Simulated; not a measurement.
**CH₅AlBN: trial inputs and their diagnosis**

3 inputs were typed for CH₅AlBN. Each is run as it stands; the log then has to tell whether the result can be used.

The runs use an electronic-structure code, Gaussian basis; the settings change from run to run.

## 1. The relaxed structure

The geometry comes from an earlier relaxation with PBE0-D4 in a triple-zeta def2 set; it is a stationary point, not always the lowest conformer.

SMILES `[CH3][Al]1[BH][NH]1`, 9 atoms, charge 0, spin multiplicity 1.

Atoms are counted from 1 here; the program's logs count them from 0.

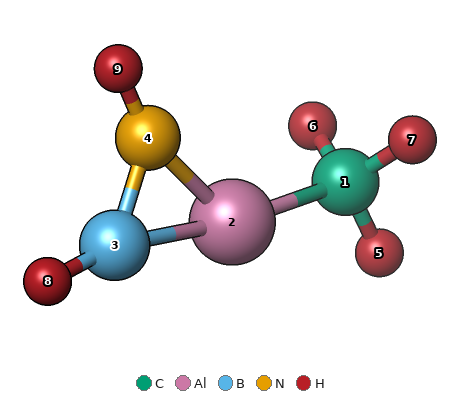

The structure; carbon teal, aluminium pink, boron blue, nitrogen amber, hydrogen red; atoms are numbered from 1 in the order of the file.

## 2. Attempt 1

The input, in.yaml:

```yaml
crystal:
  periodic: [false, false, false]
  atoms:
    - {symbol: C, position_ang: [-1.040720, 2.538899, -2.232449]}
    - {symbol: Al, position_ang: [0.100837, -0.587840, -0.664814]}
    - {symbol: B, position_ang: [1.263341, -3.583620, 1.307626]}
    - {symbol: N, position_ang: [0.759340, -1.336656, 2.617354]}
    - {symbol: H, position_ang: [-1.311994, 2.347141, -4.268209]}
    - {symbol: H, position_ang: [-2.830679, 3.148945, -1.397167]}
    - {symbol: H, position_ang: [0.338631, 4.044394, -1.907011]}
    - {symbol: H, position_ang: [1.966298, -5.609699, 2.008332]}
    - {symbol: H, position_ang: [0.922374, -1.049058, 4.504022]}
basis:
  gaussian: {orbitals: cc-pVTZ-DK}
hamiltonian: {xc: {name: PBE0}}
output: {forces: true}
```

Launch:

```sh
$ dft run in.yaml --threads 2 --pin off --events-out ev --progress --plain --max-ram 4352MiB
```

The log of the run, cut to the lines that bear on the results:

```text
Functional definition: PBE0
  name "PBE0"
  cite "Adamo & Barone, J. Chem. Phys. 110, 6158 (1999) doi:10.1063/1.478522"
  cite "Perdew, Burke & Ernzerhof, Phys. Rev. Lett. 77, 3865 (1996) doi:10.1103/PhysRevLett.77.3865"
  parent pbe
[...]
1152 factors; their error is unknown
[...]
mean field -9858.58563478 eV, -362.2963396886 hartree, gradient 3.3e-6 eV, S^2 0.000000; 3 other end points of the search recorded, 0 dependent functions left out
[...]
reference -9858.58567920 eV, -362.2963413213 hartree; 18, 18 occupied and 176, 176 virtual orbitals, 1152 factors
Total energy: -9858.58567920 eV, -362.2963413213 hartree
Relativity: scalar
Atom 0 at    -1.040720     2.538899    -2.232449 Å, force    -0.560125     1.676385    -0.768638 eV/Å
Atom 1 at     0.100837    -0.587840    -0.664814 Å, force    -0.102699     0.423181     0.378885 eV/Å
Atom 2 at     1.263341    -3.583620     1.307626 Å, force     0.627351    -0.772226     1.538950 eV/Å
Atom 3 at     0.759340    -1.336656     2.617354 Å, force     0.229615    -0.421542     2.232035 eV/Å
Atom 4 at    -1.311994     2.347141    -4.268209 Å, force     0.346246     0.450195     2.965746 eV/Å
Atom 5 at    -2.830679     3.148945    -1.397167 Å, force     2.581628    -0.758047    -1.304264 eV/Å
Atom 6 at     0.338631     4.044394    -1.907011 Å, force    -2.095102    -2.075205    -0.561501 eV/Å
Atom 7 at     1.966298    -5.609699     2.008332 Å, force    -0.841953     2.156897    -0.793180 eV/Å
Atom 8 at     0.922374    -1.049058     4.504022 Å, force    -0.184961    -0.679637    -3.688033 eV/Å
Dipole moment:     0.268353    -0.978143    -0.033031 e Å
```

Wall time 12 s (2 threads of Arm Neoverse V2, shared host); peak memory 0.46 GiB.

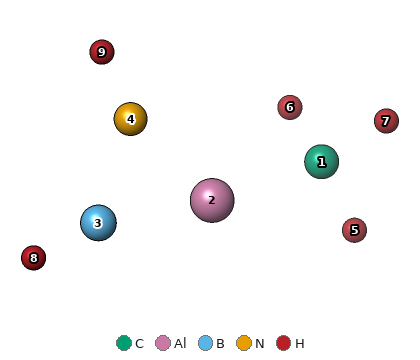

The geometry of this input.

**Diagnosis.** The run converged, but a converged run isn't a right one. The coordinates are in bohr but typed as ångström. The shortest distance is 1.92 Å (N4–H9), against 1.01 Å in the relaxed molecule. Its energy is no property of the relaxed molecule. Cure: take the coordinates from the file in ångström.

## 3. Attempt 2

The input, in.yaml:

```yaml
crystal:
  periodic: [false, false, false]
  atoms:
    - {symbol: C, position_ang: [-0.550725, 1.343527, -1.181361]}
    - {symbol: Al, position_ang: [0.053361, -0.311071, -0.351804]}
    - {symbol: B, position_ang: [0.668531, -1.896370, 0.691966]}
    - {symbol: N, position_ang: [0.401825, -0.707327, 1.385044]}
    - {symbol: H, position_ang: [-0.694277, 1.242053, -2.258638]}
    - {symbol: H, position_ang: [-1.497930, 1.666349, -0.739348]}
    - {symbol: H, position_ang: [0.179196, 2.140200, -1.009146]}
    - {symbol: H, position_ang: [1.040519, -2.968524, 1.062763]}
    - {symbol: H, position_ang: [0.488099, -0.555137, 2.383425]}
basis:
  gaussian: {orbitals: STO-3G, final_grid: {core_spheres: 1, valence_spheres: 1, degree: 3}}
hamiltonian: {xc: {name: PBE}}
accuracy: high
output: {forces: true}
```

Launched as before.

The log of the run, cut to the lines that bear on the results:

```text
Functional definition: PBE
  name "PBE"
  cite "Perdew, Burke & Ernzerhof, Phys. Rev. Lett. 77, 3865 (1996) doi:10.1103/PhysRevLett.77.3865"
  parent pbe
[...]
568 factors; integrals over basis functions are off by at most 4.1e-9 eV
[...]
mean field -9726.83686290 eV, -357.4546616249 hartree, gradient 3.0e-8 eV, S^2 0.000000; 0 other end points of the search recorded, 0 dependent functions left out
[...]
reference -9726.83686335 eV, -357.4546616413 hartree; 18, 18 occupied and 11, 11 virtual orbitals, 568 factors
Total energy: -9726.83686335 eV, -357.4546616413 hartree
Atom 0 at    -0.550725     1.343527    -1.181361 Å, force    -0.674423     1.286765     1.134514 eV/Å
Atom 1 at     0.053361    -0.311071    -0.351804 Å, force     0.385851    -0.265914     1.588059 eV/Å
Atom 2 at     0.668531    -1.896370     0.691966 Å, force    -4.709532    16.108977     0.612708 eV/Å
Atom 3 at     0.401825    -0.707327     1.385044 Å, force     4.293154   -15.116866    -1.308361 eV/Å
Atom 4 at    -0.694277     1.242053    -2.258638 Å, force     1.039259    -0.499010     5.454245 eV/Å
Atom 5 at    -1.497930     1.666349    -0.739348 Å, force     3.168616    -2.388376    -2.310729 eV/Å
Atom 6 at     0.179196     2.140200    -1.009146 Å, force    -1.621351    -3.742554    -1.493411 eV/Å
Atom 7 at     1.040519    -2.968524     1.062763 Å, force    -1.030967     3.661264     0.390078 eV/Å
Atom 8 at     0.488099    -0.555137     2.383425 Å, force    -0.850607     0.955715    -4.067102 eV/Å
Dipole moment:    -0.143291     0.305804    -0.330615 e Å
```

Wall time 0.4 s (2 threads of Arm Neoverse V2, shared host).

Diagnosis: It ended without an error, which proves nothing about the input. The integration grid is far too coarse. Its energy carries the error of the grid. Fix: drop final_grid and take the default grid.

## 4. Attempt 3

The input, in.yaml:

```yaml
crystal:
  periodic: [false, false, false]
  atoms:
    - {symbol: C, position_ang: [-0.550725, 1.343527, -1.181361]}
    - {symbol: Al, position_ang: [0.053361, -0.311071, -0.351804]}
    - {symbol: B, position_ang: [0.668531, -1.896370, 0.691966]}
    - {symbol: N, position_ang: [0.401825, -0.707327, 1.385044]}
    - {symbol: H, position_ang: [-0.694277, 1.242053, -2.258638]}
    - {symbol: H, position_ang: [-1.497930, 1.666349, -0.739348]}
    - {symbol: H, position_ang: [0.179196, 2.140200, -1.009146]}
    - {symbol: H, position_ang: [1.040519, -2.968524, 1.062763]}
    - {symbol: H, position_ang: [0.488099, -0.555137, 2.383425]}
basis:
  gaussian: {orbitals: "6-31G*"}
hamiltonian: {xc: {name: r2SCAN}, pseudopotentials: {relativity: none}}
scf: {max_iter: 3}
output: {forces: true}
```

The command is unchanged.

The log of the run:

```text
Error: invalid value for `basis.gaussian`: such a run doesn't read scf.max_iter; remove what it names
```

Wall time 0.05 s (2 threads of Arm Neoverse V2, shared host).

Diagnosis: Refused before any calculation. The input holds a key that doesn't belong there. Fix: remove the key, or spell it as the input reference has it.

## 5. How the tries ended

```csv
attempt,level,ended,cause,time
1,PBE0/cc-pVTZ-DK,converged,the coordinates are in bohr but typed as ångström,12 s
2,PBE/STO-3G,converged,the integration grid is far too coarse,0.4 s
3,r2SCAN/6-31G*,refused,the input holds a key that doesn't belong there,0.05 s
```

2 converged, 1 refused. A refusal costs next to no computing time. The dangerous case is the input that converges on a wrong geometry, charge, spin, basis or grid: often only a look at the input shows it.
